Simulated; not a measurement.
# CH₄FNOSi: one molecule under many settings, part 2 of 2

Gaussian basis; the settings change from run to run.

**6. rPW86-PBE/cc-pVTZ-DK**

This run has multiplicity 3, rVV10 dispersion, high accuracy.

in.yaml

```yaml
crystal:
  periodic: [false, false, false]
  atoms:
    - {symbol: N, position_ang: [1.645696, 0.938538, 0.192961]}
    - {symbol: C, position_ang: [1.378029, -0.267101, 0.000382]}
    - {symbol: F, position_ang: [2.362364, -1.137545, -0.107943]}
    - {symbol: O, position_ang: [0.226866, -0.916464, -0.129506]}
    - {symbol: Si, position_ang: [-1.279500, -0.187510, -0.070111]}
    - {symbol: H, position_ang: [0.821628, 1.525602, 0.262606]}
    - {symbol: H, position_ang: [-1.374699, 0.826091, -1.148140]}
    - {symbol: H, position_ang: [-2.236255, -1.292892, -0.267025]}
    - {symbol: H, position_ang: [-1.455528, 0.464982, 1.249674]}
basis:
  gaussian: {orbitals: cc-pVTZ-DK}
magnetization: {spin_polarized: true, initial_magnetization: 2}
hamiltonian: {xc: {name: rPW86-PBE}, dispersion: rvv10}
accuracy: high
```

The run is started by

```sh
> dft run in.yaml --threads 2 --pin off --events-out ev --progress --plain --max-ram 4352MiB
```

The program printed, cut to the lines that bear on the results:

```text
Functional definition: rPW86-PBE+rVV10
  name "rPW86-PBE+rVV10"
  cite "Murray, Lee & Langreth, J. Chem. Theory Comput. 5, 2754 (2009) doi:10.1021/ct900365q"
  cite "Perdew, Burke & Ernzerhof, Phys. Rev. Lett. 77, 3865 (1996) doi:10.1103/PhysRevLett.77.3865"
  cite "Vydrov & Van Voorhis, J. Chem. Phys. 133, 244103 (2010) doi:10.1063/1.3521275"
  cite "Sabatini, Gorni & de Gironcoli, Phys. Rev. B 87, 041108(R) (2013) doi:10.1103/PhysRevB.87.041108"
  parent "pbe"
[...]
3753 factors; integrals over basis functions are off by at most 4.4e-9 eV
[...]
mean field -15269.91858129 eV, -561.1591575399 hartree, gradient 5.3e-8 eV, S^2 2.004945; 8 other end points of the search recorded, 0 dependent functions left out
reference -15269.91859408 eV, -561.1591580099 hartree; 25, 23 occupied and 185, 187 virtual orbitals, 3753 factors
Total energy: -15269.91859408 eV, -561.1591580099 hartree
Relativity: scalar
```

Wall time 1.9 min (2 threads of Intel Xeon Platinum 8488C, shared host); peak memory 1.6 GiB.

⟨S²⟩ 2.005.

**7. SPW92/def2-TZVPP**

This run has high accuracy.

in.yaml, as its differences from that of step 6:

```diff
@@ -13,5 +13,5 @@
 basis:
-  gaussian: {orbitals: cc-pVTZ-DK}
-magnetization: {spin_polarized: true, initial_magnetization: 2}
-hamiltonian: {xc: {name: rPW86-PBE}, dispersion: rvv10}
+  gaussian: {orbitals: def2-TZVPP}
+hamiltonian: {xc: {name: SPW92}}
 accuracy: high
+output: {forces: true}
```

Launched as before.

The program printed, cut to the lines that bear on the results:

```text
Functional definition: SPW92
  name "SPW92"
  cite "Dirac, Proc. Camb. Phil. Soc. 26, 376 (1930) doi:10.1017/S0305004100016108"
  cite "Slater, Phys. Rev. 81, 385 (1951) doi:10.1103/PhysRev.81.385"
  cite "Perdew & Wang, Phys. Rev. B 45, 13244 (1992) doi:10.1103/PhysRevB.45.13244"
[...]
3917 factors; integrals over basis functions are off by at most 1.9e-8 eV
[...]
mean field -15152.23675726 eV, -556.8344302743 hartree, gradient 2.9e-8 eV, S^2 0.000000; 0 other end points of the search recorded, 0 dependent functions left out
[...]
reference -15152.23676088 eV, -556.8344304076 hartree; 24, 24 occupied and 198, 198 virtual orbitals, 3917 factors
Total energy: -15152.23676088 eV, -556.8344304076 hartree
Atom 0 at     1.645696     0.938538     0.192961 Å, force     0.300089    -0.112734    -0.010667 eV/Å
Atom 1 at     1.378029    -0.267101     0.000382 Å, force    -0.040249    -0.116544    -0.018443 eV/Å
Atom 2 at     2.362364    -1.137545    -0.107943 Å, force     0.010161    -0.068755    -0.009186 eV/Å
Atom 3 at     0.226866    -0.916464    -0.129506 Å, force    -0.047669    -0.066842    -0.015588 eV/Å
Atom 4 at    -1.279500    -0.187510    -0.070111 Å, force     0.243451    -0.036378     0.006682 eV/Å
Atom 5 at     0.821628     1.525602     0.262606 Å, force    -0.378917     0.337325     0.042467 eV/Å
Atom 6 at    -1.374699     0.826091    -1.148140 Å, force     0.008033     0.124203    -0.130880 eV/Å
Atom 7 at    -2.236255    -1.292892    -0.267025 Å, force    -0.094248    -0.143466    -0.026714 eV/Å
Atom 8 at    -1.455528     0.464982     1.249674 Å, force    -0.000651     0.083191     0.162329 eV/Å
Dipole moment:    -0.733175     0.046814    -0.014570 e Å
```

It took 35 s on 2 threads of Intel Xeon Platinum 8488C, shared host; peak memory 1.2 GiB.

Largest force 0.509 eV/Å, dipole 3.53 D.

**8. B2PLYP/def2-SVPD**

This run has coordinates scaled by 1.12, high accuracy.

in.yaml

```yaml
crystal:
  periodic: [false, false, false]
  atoms:
    - {symbol: N, position_ang: [1.843179, 1.051162, 0.216117]}
    - {symbol: C, position_ang: [1.543393, -0.299153, 0.000427]}
    - {symbol: F, position_ang: [2.645848, -1.274051, -0.120896]}
    - {symbol: O, position_ang: [0.254090, -1.026440, -0.145047]}
    - {symbol: Si, position_ang: [-1.433041, -0.210012, -0.078524]}
    - {symbol: H, position_ang: [0.920223, 1.708674, 0.294119]}
    - {symbol: H, position_ang: [-1.539663, 0.925222, -1.285917]}
    - {symbol: H, position_ang: [-2.504606, -1.448039, -0.299068]}
    - {symbol: H, position_ang: [-1.630192, 0.520779, 1.399635]}
basis:
  gaussian: {orbitals: def2-SVPD}
hamiltonian: {xc: {name: B2PLYP}}
accuracy: high
```

Same command.

The program printed, cut to the lines that bear on the results:

```text
Functional definition: B2PLYP
  name "B2PLYP"
  cite "Grimme, J. Chem. Phys. 124, 034108 (2006) doi:10.1063/1.2148954"
  cite "Becke, Phys. Rev. A 38, 3098 (1988) doi:10.1103/PhysRevA.38.3098"
  cite "Lee, Yang & Parr, Phys. Rev. B 37, 785 (1988) doi:10.1103/PhysRevB.37.785"
[...]
2913 factors; integrals over basis functions are off by at most 3.7e-9 eV
[...]
mean field -15206.57951056 eV, -558.8314896233 hartree, gradient 1.2e-8 eV, S^2 0.000000; 0 other end points of the search recorded, 0 dependent functions left out
9 core orbitals not correlated: weight in the atoms' cores, before any rotation towards them, 1.000 or more for the frozen orbitals, at most 0.000 for the correlated occupied ones
reference -15206.57954022 eV, -558.8314907133 hartree; 15, 15 occupied and 118, 118 virtual orbitals, 2913 factors
second order -28.52457942 eV of doubles, -0.00000000 eV of singles
Total energy: -15214.28117666 eV, -559.1145206322 hartree
```

It took 20 s on 2 threads of Intel Xeon Platinum 8488C, shared host; peak memory 0.65 GiB.

**9. SVWN5/def2-TZVPD**

This run has charge -1, multiplicity 2, high accuracy, the search for lower states set to off.

in.yaml

```yaml
crystal:
  periodic: [false, false, false]
  atoms:
    - {symbol: N, position_ang: [1.645696, 0.938538, 0.192961]}
    - {symbol: C, position_ang: [1.378029, -0.267101, 0.000382]}
    - {symbol: F, position_ang: [2.362364, -1.137545, -0.107943]}
    - {symbol: O, position_ang: [0.226866, -0.916464, -0.129506]}
    - {symbol: Si, position_ang: [-1.279500, -0.187510, -0.070111]}
    - {symbol: H, position_ang: [0.821628, 1.525602, 0.262606]}
    - {symbol: H, position_ang: [-1.374699, 0.826091, -1.148140]}
    - {symbol: H, position_ang: [-2.236255, -1.292892, -0.267025]}
    - {symbol: H, position_ang: [-1.455528, 0.464982, 1.249674]}
basis:
  gaussian: {orbitals: def2-TZVPD}
total_charge: -1
magnetization: {spin_polarized: true, initial_magnetization: 1}
hamiltonian: {xc: {name: SVWN5}}
accuracy: high
scf: {lower_state_search: off}
output: {forces: true}
```

Same command.

The program printed, cut to the lines that bear on the results:

```text
Functional definition: SVWN5
  name "SVWN5"
  cite "Dirac, Proc. Camb. Phil. Soc. 26, 376 (1930) doi:10.1017/S0305004100016108"
  cite "Slater, Phys. Rev. 81, 385 (1951) doi:10.1103/PhysRev.81.385"
  cite "Vosko, Wilk & Nusair, Can. J. Phys. 58, 1200 (1980) doi:10.1139/p80-159"
[...]
3873 factors; integrals over basis functions are off by at most 4.1e-9 eV
[...]
mean field -15152.23066237 eV, -556.8342062912 hartree, gradient 7.3e-8 eV, S^2 0.750474; 0 other end points of the search recorded, 0 dependent functions left out
[...]
reference -15152.23066600 eV, -556.8342064248 hartree; 25, 24 occupied and 208, 209 virtual orbitals, 3873 factors
Total energy: -15152.23066600 eV, -556.8342064248 hartree
Atom 0 at     1.645696     0.938538     0.192961 Å, force     0.908510     0.229445     0.058402 eV/Å
Atom 1 at     1.378029    -0.267101     0.000382 Å, force    -1.285793    -0.251577    -0.070234 eV/Å
Atom 2 at     2.362364    -1.137545    -0.107943 Å, force     0.724851    -0.400423    -0.041991 eV/Å
Atom 3 at     0.226866    -0.916464    -0.129506 Å, force     1.324047    -0.347266    -0.013819 eV/Å
Atom 4 at    -1.279500    -0.187510    -0.070111 Å, force    -1.283355     0.686009     0.064604 eV/Å
Atom 5 at     0.821628     1.525602     0.262606 Å, force    -0.565300     0.161141     0.010077 eV/Å
Atom 6 at    -1.374699     0.826091    -1.148140 Å, force     0.101440     0.178987    -0.224471 eV/Å
Atom 7 at    -2.236255    -1.292892    -0.267025 Å, force    -0.009455    -0.363823    -0.056693 eV/Å
Atom 8 at    -1.455528     0.464982     1.249674 Å, force     0.085056     0.107507     0.274124 eV/Å
Dipole moment:     0.332202    -0.038737     0.005235 e Å
Checks for a lower state left out: stability, starts, cluster_reference, orbital_swaps, neighbouring_geometries, increment
```

Wall time 37 s (2 threads of Intel Xeon Platinum 8488C, shared host); peak memory 1.1 GiB.

Largest force 1.457 eV/Å, ⟨S²⟩ 0.750.

**10. rPW86-PBE/aug-cc-pVDZ**

This run has charge -1, multiplicity 2, D4 dispersion.

in.yaml, as its differences from that of step 9:

```diff
@@ -13,8 +13,6 @@
 basis:
-  gaussian: {orbitals: def2-TZVPD}
+  gaussian: {orbitals: aug-cc-pVDZ}
 total_charge: -1
 magnetization: {spin_polarized: true, initial_magnetization: 1}
-hamiltonian: {xc: {name: SVWN5}}
-accuracy: high
-scf: {lower_state_search: off}
+hamiltonian: {xc: {name: rPW86-PBE}, dispersion: d4}
 output: {forces: true}
```

Same command.

The program printed, cut to the lines that bear on the results:

```text
Functional definition: rPW86-PBE
  name "rPW86-PBE"
  cite "Murray, Lee & Langreth, J. Chem. Theory Comput. 5, 2754 (2009) doi:10.1021/ct900365q"
  cite "Perdew, Burke & Ernzerhof, Phys. Rev. Lett. 77, 3865 (1996) doi:10.1103/PhysRevLett.77.3865"
  parent pbe
[...]
1400 factors; their error is unknown
[...]
mean field -15256.04392337 eV, -560.6492732659 hartree, gradient 3.8e-7 eV, S^2 0.750305; 10 other end points of the search recorded, 0 dependent functions left out
[...]
reference -15256.04402477 eV, -560.6492769923 hartree; 25, 24 occupied and 130, 131 virtual orbitals, 1400 factors
Total energy: -15256.27651541 eV, -560.6578208657 hartree
Atom 0 at     1.645696     0.938538     0.192961 Å, force     1.010709     1.349367     0.235074 eV/Å
Atom 1 at     1.378029    -0.267101     0.000382 Å, force    -1.182503     0.229803     0.001888 eV/Å
Atom 2 at     2.362364    -1.137545    -0.107943 Å, force     1.608394    -1.361125    -0.165105 eV/Å
Atom 3 at     0.226866    -0.916464    -0.129506 Å, force     0.918651    -1.369482    -0.174753 eV/Å
Atom 4 at    -1.279500    -0.187510    -0.070111 Å, force    -1.761534     0.745154     0.059566 eV/Å
Atom 5 at     0.821628     1.525602     0.262606 Å, force    -0.438068     0.350138     0.043315 eV/Å
Atom 6 at    -1.374699     0.826091    -1.148140 Å, force     0.060076     0.313050    -0.345626 eV/Å
Atom 7 at    -2.236255    -1.292892    -0.267025 Å, force    -0.251366    -0.457371    -0.079339 eV/Å
Atom 8 at    -1.455528     0.464982     1.249674 Å, force     0.035641     0.200465     0.424978 eV/Å
Dipole moment:     1.146052    -0.267220    -0.008298 e Å
```

Run time: 2.1 min. Hardware: 2 threads of Intel Xeon Platinum 8488C, shared host; peak memory 0.61 GiB.

Largest force 2.113 eV/Å, ⟨S²⟩ 0.750.

**11. The runs in one table**

```
                level  charge  multiplicity               geometry  functions  energy (eV)     time
   B97M-V/aug-pcseg-2       0             1  relaxed, point charge        326   -15233.092     23 s
    HSE06/aug-cc-pVDZ       0             1   shaken, point charge        155   -15223.271    6.5 s
        PBEsol/STO-3G       0             1                relaxed         33   -14989.596   0.95 s
       PBEsol/pcseg-2      -1             2                relaxed        210   -15185.539     11 s
 rPW86-PBE/cc-pVTZ-DK       0             3                relaxed        210   -15269.919  1.9 min
     SPW92/def2-TZVPP       0             1                relaxed        222   -15152.237     35 s
     B2PLYP/def2-SVPD       0             1                 scaled        142   -15214.281     20 s
     SVWN5/def2-TZVPD      -1             2                relaxed        233   -15152.231     37 s
rPW86-PBE/aug-cc-pVDZ      -1             2                relaxed        155   -15256.277  2.1 min
```

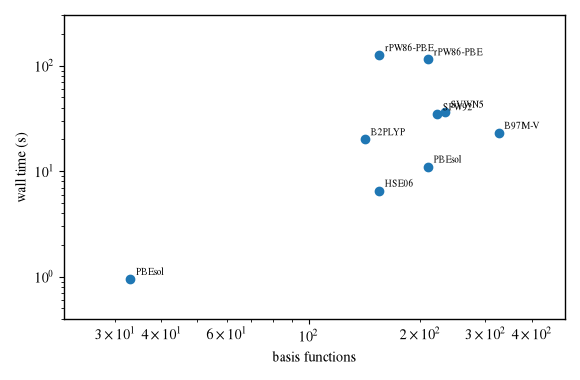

Wall time against the number of basis functions (shared host).

**12. What came out**

This closing draws on all 2 parts.

| quantity | value |
| --- | --- |
| runs | 9 |
| quickest | PBEsol/STO-3G, 0.95 s |
| slowest | rPW86-PBE/aug-cc-pVDZ, 2.1 min |
| spread of total energies, same state and geometry | 162.6 eV |
| dipole, same state and geometry | 3.25 to 3.53 D |

**Reading.** Run time spans a factor of 132, from PBEsol/STO-3G to rPW86-PBE/aug-cc-pVDZ. The jobs differ in tasks and options as well as level. The totals spread over 163 eV; they can't be compared across methods or bases. At the PBE0-D4/def2-TZVP geometry and in the same state, runs without warnings or point charges leave forces up to 5.84 eV/Å (PBEsol/STO-3G).
